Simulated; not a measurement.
# Run report: Be$_{3}$Ni, single-point calculation

- system: Be$_{3}$Ni (8 atoms in the cell)
- method: DFT PBE, scalar-relativistic, plane waves, PAW, no spin polarisation

The structure derives from a Materials Project entry. Figures and captions count atoms from 1; the log counts them from 0 in places.

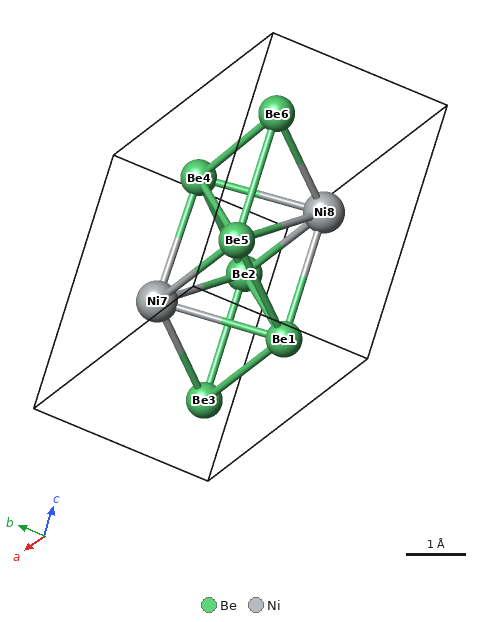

*The structure as given in the input (ball-and-stick view of the cell of the calculation, set on other vectors, seen at an oblique angle; atoms are numbered from 1 in the order of the input).*

Near neighbours in the crystal (not all of them lie inside the picture): Be has 8 Be at 2.19 to 2.39 Å and 4 Ni at 2.22 to 2.34 Å; Ni has 12 Be at 2.22 to 2.34 Å.

Input file:
```yaml
crystal:
  lattice:
    - [4.5819201241, 0.0, 0.0]
    - [-2.290960062, 3.9680592255, 0.0]
    - [0.0, 0.0, 3.68591688]
  atoms:
    - { symbol: Be, position: [0.83313898, 0.16686102, 0.75] }
    - { symbol: Be, position: [0.33372204, 0.16686102, 0.75] }
    - { symbol: Be, position: [0.83313898, 0.66627796, 0.75] }
    - { symbol: Be, position: [0.1886859312, 0.83313898, 0.25] }
    - { symbol: Be, position: [0.66627796, 0.83313898, 0.25] }
    - { symbol: Be, position: [0.16686102, 0.33372204, 0.25] }
    - { symbol: Ni, position: [0.66666667, 0.33333333, 0.25] }
    - { symbol: Ni, position: [0.33333333, 0.66666667, 0.75] }
basis:
  ecutwfc: 420
  fft_grid_basis: typed
kpoints:
  mp_grid: { grid: [9, 9, 10] }
hamiltonian:
  xc: pbe
  pseudopotentials: { kind: paw }
scf:
  occupations: { method: gaussian, width: 0.05 }
output:
  forces: true
  stress: true
  eigenvalues: true
  bader: true
  write_density: true
  volumetric_format: npy
```

Machine: 2 threads of Arm Neoverse N1, 98 GiB of memory available, shared host.

Launched with:
```bash
dft run input.yaml --threads 2 --pin off --max-ram 4096MiB --backend cpu --events-out ev --progress --plain --runs-dir out
```

Log:
```
Engine: dft, aarch64-unknown-linux-gnu
Pseudopotentials: kind: paw
Pseudopotential: Be, paw, valence charge 2, recommended cutoff 420 eV (normal), Be.paw
Pseudopotential: Ni, paw, valence charge 18, recommended cutoff 420 eV (normal), Ni.paw
Functional definition: PBE
  parameter kappa = 0.804
  parameter beta = 0.06672455060314922
  exchange = pbe_x(kappa = kappa, mu = beta*pi^2/3)
  correlation = pbe_c(beta = beta)
Crystal: 8 atoms, lattice volume = 67.015 Å³
Basis set: ecut = 420 eV, 1315 PW (Γ), exchange–correlation on 64×64×50 points (8 copies of the dense FFT grid, shifted against one another)
Bands: 32, of which v1, the nominal top of the filled ones, is band 24 counted from 1 (23 counted from 0)
Symmetry: 2 space group operations
Space group: Pm (ITA 6), of the structure as read, at distance tolerance 4.1e-5 Å
k-points: 246 of 810 (time reversal used)
Non-local potential: Be, projectors of the file, l = 0: 2, l = 1: 2, l = 2: 1
Non-local potential: Ni, projectors of the file, l = 0: 3, l = 1: 2, l = 2: 3, l = 3: 1
PAW form: soft (Blöchl's): semilocal exchange-correlation on the pseudo side does not see the compensation charge
PAW one-centre angular grid: Be, 110 points (default); XC on 64 Gauss nodes
PAW one-centre angular grid: Ni, 590 points (default); XC on 64 Gauss nodes
Initial density: superposition of atomic densities (neutral atoms: chi_scale 0, normalization atom), corrected by the library's trained network
Initial wavefunctions: pseudopotential atomic-orbital guess
Functional: x = pbe(κ = 0.804, μ = 0.2195149727645171), c = pbe(β = 0.06672455060314922)
SCF iter   1: F=—  HF=-12238.223733 eV  |F-HF|=—  |Δ(HF+E_count)|=         —  Δρ=3.53e-3  dr2=7.03e-3  ethr=1.77e-3  ⟨swp⟩=7.0  Hψ=37533  notcnv=0  defer=116
preconditioner: auto → Kerker (q_TF=auto, 2.581 Å⁻¹)  [metal: Δε(μ)=0.018 eV  Ē_g=7.945 eV  σ=0.050 eV  W_gap=0.20  n_scr=20 (ndim 8)  ℏωp=25.7 eV  f_vac=0.000  D(μ)=2.34/eV (n_scr^D=20)]
SCF iter   2: F=—  HF=-12238.222508 eV  |F-HF|=—  |Δ(HF+E_count)|=   1.22e-3  Δρ=2.00e-3  dr2=3.14e-3  ethr=1.47e-5  ⟨swp⟩=2.0  Hψ=11402  notcnv=0  defer=290
SCF iter   3: F=—  HF=-12238.222107 eV  |F-HF|=—  |Δ(HF+E_count)|=   4.01e-4  Δρ=1.06e-3  dr2=4.51e-4  ethr=6.53e-6  ⟨swp⟩=2.4  Hψ=10412  notcnv=0  defer=290
SCF iter   4: F=—  HF=-12238.222048 eV  |F-HF|=—  |Δ(HF+E_count)|=   5.98e-5  Δρ=1.59e-4  dr2=2.55e-5  ethr=9.40e-7  ⟨swp⟩=2.4  Hψ=10134  notcnv=0  defer=290
SCF iter   5: F=—  HF=-12238.222002 eV  |F-HF|=—  |Δ(HF+E_count)|=   4.59e-5  Δρ=9.50e-5  dr2=4.73e-6  ethr=5.32e-8  ⟨swp⟩=2.3  Hψ=11128  notcnv=0  defer=290
SCF iter   6: F=—  HF=-12238.222001 eV  |F-HF|=—  |Δ(HF+E_count)|=   7.11e-7  Δρ=1.73e-5  dr2=1.69e-7  ethr=9.86e-9  ⟨swp⟩=2.1  Hψ=9893  notcnv=0  defer=290
SCF iter   7: F=-12238.222001 eV  HF=-12238.222001 eV  |F-HF|=7.61e-9  |Δ(HF+E_count)|=   5.07e-9  Δρ=4.29e-6  dr2=7.40e-9  ethr=2.08e-10  ⟨swp⟩=8.3  Hψ=33701  notcnv=0
SCF 1 converged in 7 iterations: F = -12238.222001 eV  dr2 = 7.40e-9
  greatest PAW one-centre occupation: 1.000 electrons in one spin orbital (limit 2), on the Ni atom at site 6 (counted from 0), in its partial waves of l = 1
SCF converged after 7 iterations
Free energy (F): -12238.222001 eV
Harris-Foulkes:  -12238.222001 eV  (|F-HF|=7.61e-9)
Internal energy: -12238.219041 eV  (E = F + TS)
E sigma→0 (E₀):  -12238.220521 eV
Entropy (-TS):   -0.002960 eV (-0.370 meV/atom)
Fermi energy:    11.432497 eV
--- Per-component energies (eV) ---
  E_band       = -745.167270
  E_kinetic    = 695.683525
  E_local      = -9639.150737  (includes V_loc(G=0)·N_el)
  E_nonlocal   = 1293.910315
  E_hartree    = 4154.472592
  E_xc         = -291.228355
  E_vxc        = -347.530362  (∫ρ·V_xc dr)
  E_paw        = -3615.540268  (= ΣΔE_a)
  E_vpaw       = -1057.030926  (= ΣTr[D̂ρ^β])
  E_aug_tail   = 0.001076  (compensation charges beyond the density's cutoff)
  E_ewald      = -4836.367190
  E_smearing   = -0.002960  (= −TS)
  E_closure    = -0.000000  (closes the sum)
  Σ components = -12238.222001   (vs F -12238.222001, Δ=0.00e0)
--- Forces (eV/Å), atoms counted from 1 ---
  atom   1  Be     0.03615303    -0.03853954    -0.00000000
  atom   2  Be    -0.04802288    -0.03564842     0.00000000
  atom   3  Be     0.08517663     0.10344262    -0.00000000
  atom   4  Be    -0.81135158     0.03682637     0.00000000
  atom   5  Be     0.31735987     0.03215493    -0.00000000
  atom   6  Be     0.10004080    -0.15193973    -0.00000000
  atom   7  Ni     0.15035137     0.16246659    -0.00000000
  atom   8  Ni     0.17029318    -0.10876524    -0.00000000
  max |Σ_I F_I| component: 2.43e-6 eV/Å
--- Stress (GPa, compression-positive) ---
        1.998832      -0.508968      -0.000000
       -0.508968       2.144238       0.000000
       -0.000000       0.000000       2.848476
  P = ⅓ Tr σ = 2.3305 GPa (23.305 kbar)
--- Band table (eV; the first three rows and the last of 246) ---
  k-point 0: bands = ["-92.1536", "-92.1093", "-52.5759", "-52.5711", "-52.5380", "-52.5336", "-52.5146", "-52.4569", "0.8715", "6.6303", "6.7999", "7.4708", "7.5103", "7.5757", "7.5935", "8.1774", "8.5989", "8.6266", "9.1462", "9.1637", "9.7285", "9.7747", "10.1258", "10.7415", "11.6360", "11.7100", "15.1697", "16.2696", "16.4007", "18.7230", "18.7733", "18.9881"]
  k-point 1: bands = ["-92.1536", "-92.1093", "-52.5759", "-52.5711", "-52.5380", "-52.5336", "-52.5147", "-52.4570", "0.9629", "6.6750", "6.8033", "7.4863", "7.5415", "7.5920", "7.6178", "7.7945", "8.5693", "8.5983", "9.2087", "9.2239", "9.6636", "9.7105", "10.1046", "10.9734", "11.5878", "11.6593", "15.5407", "16.2040", "16.3272", "17.9215", "18.2079", "18.2659"]
  k-point 2: bands = ["-92.1536", "-92.1093", "-52.5759", "-52.5711", "-52.5381", "-52.5336", "-52.5148", "-52.4572", "1.2359", "6.1120", "7.0710", "7.5316", "7.5866", "7.6227", "7.6549", "7.7005", "8.4984", "8.5257", "9.3742", "9.3926", "9.4997", "9.5360", "10.0247", "11.0890", "11.4403", "11.5044", "16.0596", "16.1532", "16.4662", "16.7129", "17.0805", "17.4597"]
  k-point 245: bands = ["-92.1536", "-92.1093", "-52.5758", "-52.5709", "-52.5383", "-52.5337", "-52.5150", "-52.4577", "4.1817", "4.1974", "5.7735", "5.7993", "6.9134", "6.9421", "7.9498", "7.9660", "8.4940", "8.5430", "9.1699", "9.2608", "9.7067", "9.7134", "10.2788", "10.2799", "11.4540", "11.4793", "15.9832", "15.9883", "17.8955", "18.1047", "19.9174", "19.9324"]
--- Bader charges: 8 sites ---
  site symbol  charge [e]  shift [e]
     0     Be      1.1771     0.0002
     1     Be      1.1974     0.0001
     2     Be      1.1811     0.0002
     3     Be      1.2191     0.0002
     4     Be      1.2035     0.0002
     5     Be      1.2120     0.0001
     6     Ni     -3.4711     0.0005
     7     Ni     -3.7190     0.0005
  estimated error of the sums over rays = 9.8e-4 e
```

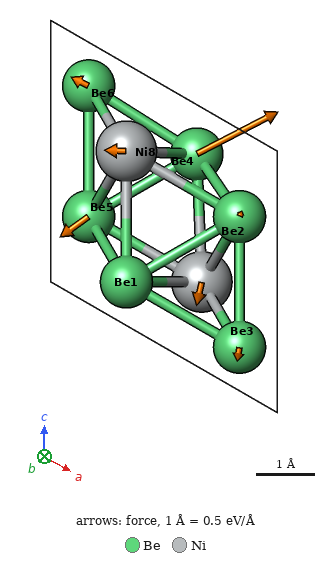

*Forces on the atoms as orange arrows (ball-and-stick view of the cell of the calculation, set on other vectors, along the b axis; atoms are numbered from 1 in the order of the input); the smallest are left out.*

The largest act on Be4 (0.81 eV/Å); Be5 (0.32 eV/Å). The geometry is not a stationary point of this energy.

Key numbers:

| quantity | value |
| --- | --- |
| outcome | converged |
| space group (tolerance 0.01 Å) | Pm (6) |
| electrons treated | 48 |
| free energy | −12238.2220 eV |
| Fermi energy | 11.432 eV |
| gap on the k-point mesh | none (metallic) |
| pressure | 2.33 GPa |
| largest force (length of the vector) | 0.812 eV/Å |
| wall time | 2 min (CPU time 3.9 min) |
| peak memory | 0.62 GiB |

Notes:

The run has no spin polarisation, so a magnetic state may lie lower.
